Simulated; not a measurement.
# Charge state +1 of Bi_P in AgP2 (P2_1/c), part 2 of 2

Wanted: the geometry of Bi_P at charge +1 in AgP2 (P2_1/c), and the states that it brings. We take a cell of 48 host atoms with 1 P taken out and 1 Bi put in.

Plane-wave PAW DFT, PBEsol; relaxation and single points of a defect supercell at fixed charge in a uniform background.

So far: The starting structure; Relaxation, PBEsol.

## 2. Relaxation, PBEsol (continued)

Level of this step: plane-wave PAW DFT, PBEsol; relaxation of all atoms of a defect supercell at fixed charge in a uniform background.

The steps of the relaxation:

| step | energy less that of the first step (eV) | largest force component (eV/Å) |
| --- | --- | --- |
| 1 | 0.0000 | 5.8231 |
| 2 | -2.9320 | 1.3984 |
| 3 | -3.6315 | 0.5235 |
| 4 | -3.8017 | 0.5239 |
| 5 | -3.8924 | 0.0871 |
| 6 | -3.8376 | 0.1989 |
| 7 | -3.8978 | 0.3521 |
| 8 | -3.9017 | 0.1124 |
| 9 | -3.8983 | 0.1914 |
| 10 | -3.9137 | 0.0213 |
| 11 | -3.9147 | 0.0192 |

Relaxation steps 6, 9 were tried and not accepted.

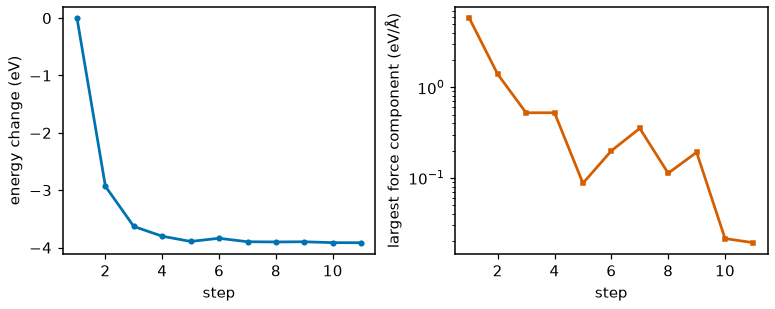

Energy and largest force along the relaxation.

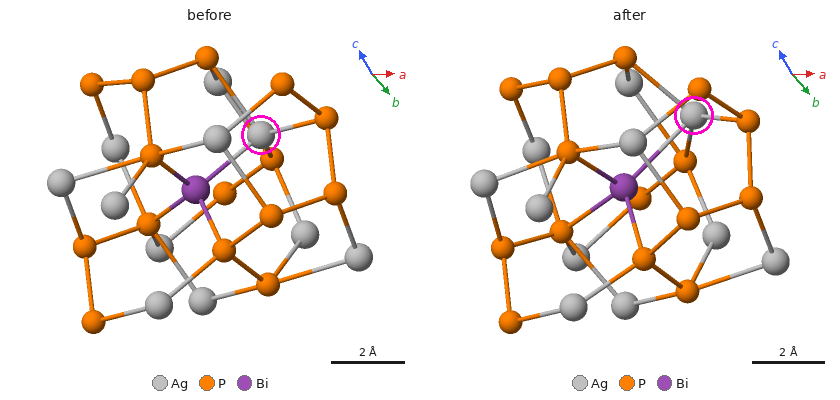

Before and after: the atoms that start within 5 Å of the centre. Ag16, which moves most, is ringed if it is among them.

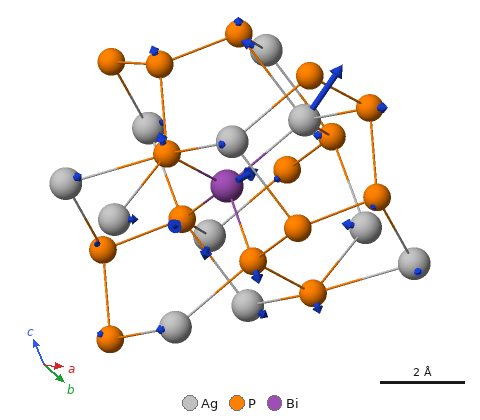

Displacements in the relaxation from the typed sites near the centre, exaggerated, the mean shift taken out; the longest in the cell stands for 0.80 Å.

The atoms that moved most (Å, from the sites as typed, ahead of the random displacement, the mean shift of all atoms taken out):

| atom | dx | dy | dz | length |
| --- | --- | --- | --- | --- |
| Ag16 | 0.360 | 0.672 | 0.230 | 0.796 |
| Bi30 | 0.301 | 0.152 | 0.242 | 0.414 |
| P34 | 0.207 | -0.238 | -0.085 | 0.327 |
| Ag6 | -0.040 | 0.026 | -0.204 | 0.209 |
| P21 | -0.135 | -0.121 | 0.104 | 0.209 |
| Ag8 | 0.009 | -0.207 | 0.017 | 0.208 |
| P37 | -0.020 | 0.169 | -0.112 | 0.203 |
| Ag9 | -0.073 | 0.007 | -0.171 | 0.186 |

The largest force component ends at 0.0192 eV/Å, within the tolerance of 0.02 eV/Å. The energy fell by 3.91 eV, counted from the randomly displaced start.

Neighbours of Bi30 at the end:

| atom | distance (Å) |
| --- | --- |
| P34 | 2.596 |
| P21 | 2.628 |
| P37 | 2.648 |
| Ag16 | 2.875 |
| P46 | 3.402 |
| P42 | 3.416 |
| Ag1 | 3.432 |
| Ag9 | 3.475 |

## 3. Single point on the relaxed structure

This run also reports how far each state near the gap is spread, and the spin density at the nuclei.

Contents of qp1_M3.point/input.yaml:

```yaml
crystal:
  checkpoint: "../qp1_M3.relax.run"
  host: checkpoint
total_charge: 1
basis:
  ecutwfc: 420
  xc_grid: 2
hamiltonian:
  xc: pbesol
kpoints:
  mp_grid: { grid: [1, 1, 1] }
magnetization:
  spin_polarized: true
  initial_magnetization: 3
  spin_locking: { lock_magnetization: hard }
scf:
  occupations: { method: fixed }
  max_iter: 100
output:
  forces: true
  eigenvalues: true
  charged_corrections:
    epsilon: [[14.66, 0.0, -0.04], [0.0, 16.75, 0.0], [-0.04, 0.0, 15.66]]
    static_epsilon: [15.1, 17.79, 16.13]
    defect_position: [0.254873, 0.502088, 0.341216]
  eigenstates: { localisation: true }
  populations: true
  efg: {}
checkpoint:
  read: "../qp1_M3.relax.run"
  write: "../qp1_M3.point.run"
  compress: false
  write_wavefunctions: false
  write_every: 100000
```

The run is started by

```
dft run input.yaml --threads 4 --pin off --max-ram 6594MiB --backend cpu --events-out ev --progress --plain --runs-dir out
```

Numbers of over 12 decimals in the logs are rounded to 6 here.

The program printed:

```text
[...]
crystal.checkpoint: the structure is that of <dir>, a `relax` run, at its step 11: its result, under pbesol at a charge of 1 e; 48 atoms read, 0 with a starting moment; crystal.structure_sha256 for this input is
Ag, Bi: output.efg is read without spin–orbit coupling, which moves field gradients at and beside such atoms by some per cent and up to a factor of two; PAW files take it under magnetization.noncollinear and magnetization.spin_orbit
[...]
Crystal: 48 atoms, lattice volume = 876.677 Å³
Basis set: ecut = 420 eV, 17181 PW (Γ), exchange–correlation on 180×128×180 points (8 copies of the dense FFT grid, shifted against one another)
Bands: 286, of which v1, the nominal top of the filled ones, is band 237 counted from 1 (236 counted from 0)
Symmetry: 1 space group operations
[...]
k-points: 1
[...]
Stability of the state it starts from, as read at its close in the collinear treatment: not read negative (Ritz values of 1 − χ₀K, real part plus size of imaginary part, from 1.1 to 1.4, by its mixing steps under no symmetry); [...]
Starting moments: Σ|m| = 3 μB on 48 of 48 sites; this step starts from the density that it was given
[...]
SCF iter   1: F=—  HF=-155550.090152 eV  |F-HF|=—  |Δ(HF+E_count)|=         —  Δρ=1.33e-6 (↑1.26e-6 ↓1.33e-6)  dr2=9.26e-8  dr2_m=1.89e-10  M=3.000 μB ∫|m|=3.039 μB  β_m=0.30  ethr=6.19e-11  ⟨swp⟩=3.5  Hψ=1425  notcnv=0
[...]
SCF iter   2: F=-155550.090152 eV  HF=-155550.090152 eV  |F-HF|=9.78e-9  |Δ(HF+E_count)|=   6.78e-9  Δρ=7.79e-7 (↑7.69e-7 ↓7.79e-7)  dr2=3.89e-8  dr2_m=8.09e-11  M=3.000 μB ∫|m|=3.039 μB  ethr=1.96e-11  ⟨swp⟩=2.0  Hψ=1053  notcnv=0
SCF 1 converged in 2 iterations: F = -155550.090152 eV  dr2 = 3.89e-8
[...]
SCF converged after 2 iterations
[...]
Magnetization: 3.0000 μB (238.0000 up, 235.0000 down)
Absolute magnetization: 3.0420 μB (∫|ρ↑−ρ↓|, with the PAW one-centre terms)
[...]
Per-site moments (μB) at R_I (Å): [(0.033093, 1.016226), (0.032496, 1.009286), (0.023323, 1.005710), [... 45 left out ...]
Free energy (F): -155550.090152 eV
[...]
Internal energy: -155550.090152 eV  (E = F + TS)
E sigma→0 (E₀):  -155550.090152 eV
Fermi energy:    11.088940 (↑ 11.596516, ↓ 10.360427) eV
[...]
--- Forces (eV/Å), atoms counted from 1 ---
  atom   1  Ag     0.00045743     0.00006828     0.00009344
  atom   2  Ag     0.00309063    -0.00180508     0.00179120
  [... 2 atoms left out ...]
  atom   5  Ag    -0.00009950     0.00246126     0.00167410
  [... 10 atoms left out ...]
  atom  16  Ag     0.00488717    -0.00079022     0.00261664
  [... 4 atoms left out ...]
  atom  21  P      0.01918530     0.00985281    -0.01138764
  [... 5 atoms left out ...]
  atom  27  P     -0.00171489    -0.00473176    -0.00277541
  [... 2 atoms left out ...]
  atom  30  Bi    -0.01432259    -0.00388843     0.01265936
  [... 3 atoms left out ...]
  atom  34  P      0.01284997    -0.00103207     0.00450973
  [... 2 atoms left out ...]
  atom  37  P      0.00860600     0.00199691    -0.00132894
  [... 3 atoms left out ...]
  atom  41  P     -0.00786125    -0.01021120     0.00635962
  [... 4 atoms left out ...]
  atom  46  P      0.00008942    -0.00536068     0.00148259
  [... 2 atoms left out ...]
  max |Σ_I F_I| component: 1.48e-5 eV/Å
--- PAW observables at the nuclei: V_zz in 10²¹ V/m², potentials from the cell's mean, atoms counted from 1 ---
  atom   1  Ag V_zz =    -6.203068   η = 0.6269   by run symmetry: allowed
            electrostatic potential = -7476.193910 V   contact ρ = 946997.590872 e/Å³   contact ρ_s (e/Å³): all electrons +0.577023, valence +0.652057
  [... 6 lines on atoms farther from the defect left out ...]
  atom   5  Ag V_zz =    -4.650912   η = 0.4957   by run symmetry: allowed
[...]
atom  16  Ag V_zz =    -9.401289   η = 0.6897   by run symmetry: allowed
[...]
atom  21  P  V_zz =    +4.739396   η = 0.7786   by run symmetry: allowed
[...]
atom  27  P  V_zz =    -5.990613   η = 0.4716   by run symmetry: allowed
[...]
atom  30  Bi V_zz =   -20.336745   η = 0.9289   by run symmetry: allowed
[...]
atom  34  P  V_zz =    +7.466328   η = 0.6087   by run symmetry: allowed
[...]
atom  37  P  V_zz =    +5.746477   η = 0.7636   by run symmetry: allowed
[...]
atom  41  P  V_zz =    +7.589246   η = 0.9911   by run symmetry: allowed
[...]
atom  46  P  V_zz =    -6.818138   η = 0.9269   by run symmetry: allowed
[...]
--- Charged-cell corrections in eV (Makov–Payne, q = +1.000 e, ε = [[14.660, 0.000, -0.040], [0.000, 16.750, 0.000], [-0.040, 0.000, 15.660]] of the electrons, [15.100, 17.790, 16.130] with the ions) ---
[...]
F Makov-Payne    = n/a  (the rows are of the electrons' constant alone; dft place-levels tells what screens the charge)
[...]
--- Band table (eV) ---
[...]
--- Löwdin populations: 48 sites ---
  site symbol       q [e]    m [muB]
     0     Ag     18.4471     0.0317
     1     Ag     18.4275     0.0283
  [... 2 atoms left out ...]
     4     Ag     18.4368     0.0324
  [... 10 atoms left out ...]
    15     Ag     18.4993     0.0571
  [... 4 atoms left out ...]
    20      P      5.0326     0.1458
  [... 5 atoms left out ...]
    26      P      4.9029     0.0697
  [... 2 atoms left out ...]
    29     Bi     14.6866     0.0954
  [... 3 atoms left out ...]
    33      P      5.3877     0.0738
  [... 2 atoms left out ...]
    36      P      5.3787     0.0810
  [... 3 atoms left out ...]
    40      P      5.2614     0.0478
  [... 4 atoms left out ...]
    45      P      5.2572     0.0718
  [... 2 atoms left out ...]
  spilling = 0.010305 (of n_electrons = 473.000000)
```

Run time: 9.2 s. Hardware: 4 threads of AMD EPYC 9R45, shared host; peak memory 1.8 GiB; 32 s of CPU time.

States next to the filling edge at the first k-point, on the run's own zero (eigenstates.tsv). The participation number counts the atoms that a state is spread over, of 48; bands count from 0.

| spin | band | energy (eV) | occupation | participation | largest share on | share |
| --- | --- | --- | --- | --- | --- | --- |
| down | 229 | 9.717 | 1.00 | 34.0 | P38 | 0.07 |
| down | 230 | 9.963 | 1.00 | 35.9 | P48 | 0.05 |
| down | 231 | 9.979 | 1.00 | 32.2 | P35 | 0.07 |
| down | 232 | 10.045 | 1.00 | 29.5 | P39 | 0.07 |
| down | 233 | 10.127 | 1.00 | 31.9 | P47 | 0.07 |
| down | 234 | 10.360 | 1.00 | 40.3 | P18 | 0.05 |
| down | 235 | 10.581 | 0.00 | 39.5 | P48 | 0.05 |
| down | 236 | 10.654 | 0.00 | 42.5 | P21 | 0.05 |
| down | 237 | 11.711 | 0.00 | 42.9 | Ag16 | 0.04 |
| down | 238 | 11.831 | 0.00 | 36.0 | Bi30 | 0.06 |
| down | 239 | 11.937 | 0.00 | 39.6 | P32 | 0.05 |
| up | 232 | 9.988 | 1.00 | 29.4 | P39 | 0.07 |
| up | 233 | 10.068 | 1.00 | 30.7 | P47 | 0.08 |
| up | 234 | 10.304 | 1.00 | 40.5 | P18 | 0.05 |
| up | 235 | 10.480 | 1.00 | 39.9 | P48 | 0.05 |
| up | 236 | 10.563 | 1.00 | 43.1 | P21 | 0.05 |
| up | 237 | 11.597 | 1.00 | 41.7 | P22 | 0.04 |
| up | 238 | 11.771 | 0.00 | 36.9 | Bi30 | 0.06 |
| up | 239 | 11.876 | 0.00 | 39.4 | Bi30 | 0.05 |
| up | 240 | 11.885 | 0.00 | 39.5 | P24 | 0.05 |
| up | 241 | 11.963 | 0.00 | 41.4 | P20 | 0.04 |
| up | 242 | 11.991 | 0.00 | 34.6 | P25 | 0.06 |

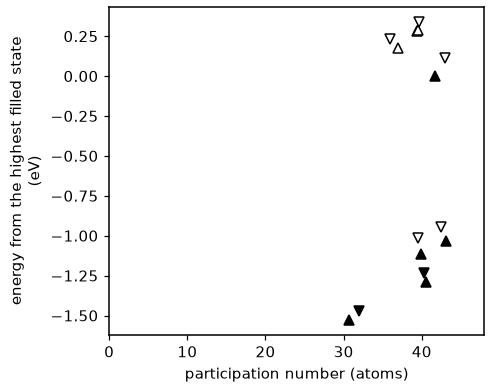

States next to the filling edge at the first k-point: energy against spread. Filled marks are occupied, open marks empty; triangles up and down are the spins.

Under PBEsol at the zone centre alone, the highest filled state is spin up, spread over 42 of 48 atoms, and the lowest empty one, 1.02 eV below it, is spin down, spread over 39 of 48 atoms.

Valence electrons by atom (Löwdin), nearest atoms first, with the excess over far atoms of the same element, which can also hold differences between inequivalent host sites (the log counts sites from 0):

| atom | distance from the centre (Å) | electrons | excess |
| --- | --- | --- | --- |
| Bi30 | 0.41 | 14.687 | - |
| P37 | 2.36 | 5.379 | 0.287 |
| P21 | 2.44 | 5.033 | -0.059 |
| P34 | 2.53 | 5.388 | 0.296 |
| Ag16 | 3.23 | 18.499 | 0.062 |
| P46 | 3.44 | 5.257 | 0.165 |
| Ag1 | 3.48 | 18.447 | 0.010 |
| P27 | 3.49 | 4.903 | -0.189 |

The largest moments in the atoms' spheres: P21 0.06, P48 0.06, P38 0.05, P20 0.04, Ag11 0.04, P22 0.04 μB.

Isotropic hyperfine couplings from the contact spin densities (Fermi contact term with core polarisation, no dipolar part), the largest:

| atom | isotope | distance from the centre (Å) | contact spin density (e/Å³) | A (MHz) |
| --- | --- | --- | --- | --- |
| Bi30 | 209Bi | 0.41 | 7.89 | 284.9 |
| P48 | 31P | 4.36 | 1.63 | 145.8 |
| P45 | 31P | 6.06 | 1.24 | 110.6 |
| P38 | 31P | 5.20 | 1.17 | 104.9 |
| P22 | 31P | 4.73 | 1.06 | 95.1 |
| P27 | 31P | 3.49 | 1.04 | 93.1 |
| P34 | 31P | 2.53 | 1.02 | 91.7 |
| P35 | 31P | 6.04 | 0.794 | 71.0 |
| P40 | 31P | 6.68 | 0.722 | 64.6 |
| P42 | 31P | 3.81 | 0.701 | 62.7 |

## 4. Summary of results

| Quantity | Value |
| --- | --- |
| charge | +1 |
| total moment | 3.00 μB, locked in the input |
| energy over the lowest state of this charge, uncorrected | 1.11 eV |
| energy gained in the first finished relaxation of this state as set up | 3.91 eV, from the randomly displaced start |
| largest displacement from the ideal sites | 0.80 Å |
| neighbours of Bi30 | P 2.60, P 2.63, P 2.65, Ag 2.88, P 3.40, P 3.42, Ag 3.43, Ag 3.48 Å |
| move of Bi30 off its site | 0.42 Å |
| highest filled state at the first k-point | spin up, spread over 42 of 48 atoms |
| lowest empty state at the first k-point | 1.02 eV below it, spin down, spread over 39 of 48 atoms |

**Reading.** At charge +1 the cell relaxes by 3.91 eV from its start (a figure that depends in part on that start) in its first finished relaxation; after the last one (PBEsol) atoms stand up to 0.80 Å from the ideal sites; at the first k-point the highest filled state is spread over 42 of 48 atoms and the lowest empty one lies 1.02 eV below it. Another run of this charge, with another spin or start, lies 1.11 eV lower under PBEsol at the zone centre alone, so this is not the ground state. The energy fell by 3.915 eV from the randomly displaced start; against the sites as typed, Ag16 ends farthest off, by 0.80 Å, once the mean shift is taken out. Under PBEsol the spin or a carrier reads as spread out; as far as it is, those hyperfine couplings shrink as the cell grows and aren't those of a centre alone. Limits: sampling at the zone centre alone can move energies of charged and open-shell states by tenths of an eV or more in cells of this size; PBEsol makes the gap too small and tends to spread out bound carriers; spin–orbit coupling, which can matter with heavy atoms, is left out.

[Logs are printed without paths, hosts, clocks, repeated set-up lines and the standing remarks that a program may print on its own settings, such as how far it seeks lower states.]

[Hosts, paths, dates, database ids (printed as entryN), source tags and the programs' standing remarks are cut or masked in the printed files.]

[A defect's name tells the site on which it was built; relaxed atoms can leave that site.]

[For some hosts the program warned that the k-mesh of the response run may be too coarse for force constants and the static dielectric constant; such warnings are not shown here.]
